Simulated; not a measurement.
# The crystal structure of RhH

RhH, cubic, space group Fm3̄m (No. 225), with a = 3.990 Å. This is the relaxed structure, by PBEsol.

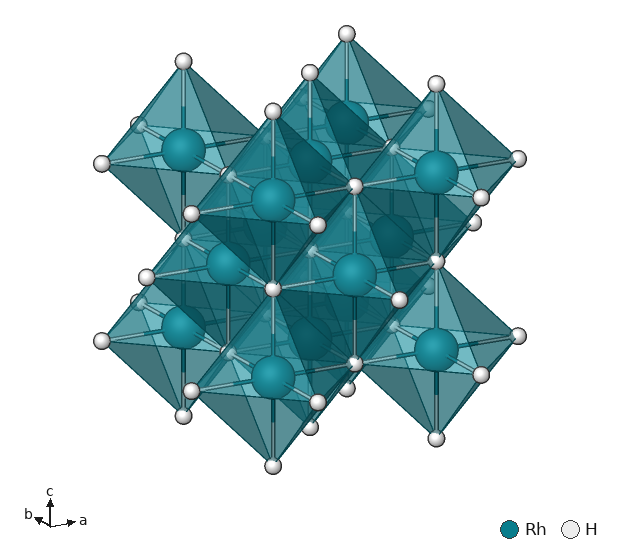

The Rh atoms sit inside the shaded polyhedra. Thin lines mark the conventional cell. Atoms beyond the cell are drawn where they complete the neighbours of those inside.

Around each Rh lie six H, at the corners of a regular octahedron, 1.99 Å away. The RhH₆ octahedra share edges and corners with one another. Each H is bound to six Rh. The bonds link all atoms into one three-dimensional net.

With 4 formula units in a cell of 63.5 Å³ the density is 10.87 g/cm³. The structure is taken as given: this run doesn't tell whether it is the form that the compound takes at room conditions.

Measured cost: 3.5 s on 4 threads of Intel Xeon Platinum 8375C at 2.90GHz (Ice Lake), shared host (cell relaxation, PBEsol, HRh, 2 atoms, k-mesh 18×18×18, cutoff 420 eV).
